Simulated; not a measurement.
# Run report: CBF₅ (charge −3), single-point calculation

CBF₅, charge −3, multiplicity 2, computed with UKS r2SCAN-d3bj/cc-pVTZ.

Some settings of this run were made unusual or wrong on purpose. The geometry comes from this level: PBE0-D4/def2-TZVP.

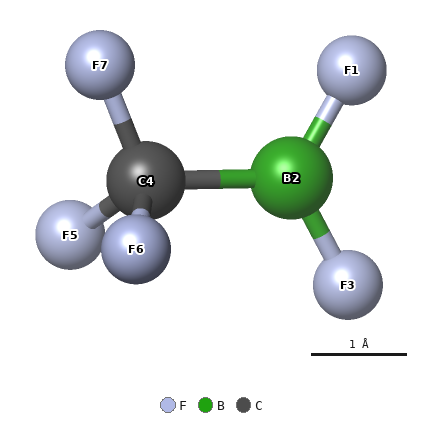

The structure (ball-and-stick view, seen at a tilt; atoms are numbered from 1 in the order of the input).

Input:
```yaml
crystal:
  periodic: [false, false, false]
  atoms:
    - {symbol: F, position_ang: [1.242809, -1.388940, 0.665705]}
    - {symbol: B, position_ang: [0.082445, -0.883454, 0.349006]}
    - {symbol: F, position_ang: [-1.007819, -1.581419, 0.518709]}
    - {symbol: C, position_ang: [-0.027619, 0.609792, -0.257007]}
    - {symbol: F, position_ang: [-0.594392, 0.585126, -1.473913]}
    - {symbol: F, position_ang: [-0.794251, 1.383072, 0.528469]}
    - {symbol: F, position_ang: [1.160127, 1.207822, -0.376769]}
basis:
  gaussian: {orbitals: cc-pVTZ}
total_charge: -3
magnetization: {spin_polarized: true, initial_magnetization: 1}
hamiltonian: {xc: {name: r2SCAN}, dispersion: d3bj, pseudopotentials: {relativity: none}}
accuracy: high
```

Command:
```bash
dft run in.yaml --threads 4 --pin off --events-out ev --progress --plain --max-ram 10444MiB
```

Output:
```
Warning: the engine holds no damping parameters fitted to this dispersion correction and functional, so the run takes those fitted to r2scan beside the three-body term, which d3bj leaves out (hamiltonian.dispersion, under Limitations)
Functional definition: r2SCAN
  name "r2SCAN"
  cite "Furness, Kaplan, Ning, Perdew & Sun, J. Phys. Chem. Lett. 11, 8208 (2020) doi:10.1021/acs.jpclett.0c02405"
  cite "Furness, Kaplan, Ning, Perdew & Sun, J. Phys. Chem. Lett. 11, 9248 (2020) doi:10.1021/acs.jpclett.0c03077"
  parent r2scan
  parameter k0 = 0.174
  parameter k1 = 0.065
  parameter a1 = 4.9479
  exchange = r2scan_x(k0 = k0, k1 = k1, a1 = a1)
  correlation = r2scan_c
3678 factors; integrals over basis functions are off by at most 1.1e-8 eV
mean field evaluation 1: about -15258.3840 eV, gradient 6.5e1 eV
mean field evaluation 2: about -15195.8154 eV, gradient 1.3e2 eV
mean field evaluation 4: about -15275.7886 eV, gradient 6.4e0 eV
mean field evaluation 8: about -15276.1581 eV, gradient 5.5e-1 eV
mean field evaluation 16: about -15276.0713 eV, gradient 2.2e-2 eV
mean field evaluation 32: about -15276.1302 eV, gradient 8.5e-4 eV
mean field evaluation 64: about -15275.5527 eV, gradient 4.2e0 eV
mean field evaluation 96: about -15276.1302 eV, gradient 1.6e-8 eV
mean field -15276.13017033 eV, -561.3874292268 hartree, gradient 7.2e-8 eV, S^2 1.203921; 8 other end points of the search recorded, 0 dependent functions left out
reference -15276.13017265 eV, -561.3874293119 hartree; 30, 29 occupied and 180, 181 virtual orbitals, 3678 factors
Total energy: -15276.15608874 eV, -561.3883817107 hartree
```

What the run reported:

| quantity | value |
| --- | --- |
| outcome | converged |
| total energy | −15276.1561 eV |
| mean-field energy | −15276.1302 eV |
| dispersion energy | −0.0259 eV |
| ⟨S²⟩ | 1.204 |
| SCF solution under orbital rotations | stable |
| hardware | 4 threads of Arm Neoverse V2, 23 GiB of memory available, shared host |
| wall time | 70 s (CPU time 4.5 min) |
| peak memory | 1.4 GiB |

What went wrong:

This input holds a deliberate fault: charge. The program still converged; that alone doesn't make its numbers results for the intended system. The program warns: the dispersion correction has no parameters fitted for this combination and takes those fitted for r2SCAN with other terms. ⟨S²⟩ is 1.20 against 0.75 for a pure state: the solution is spin-contaminated.
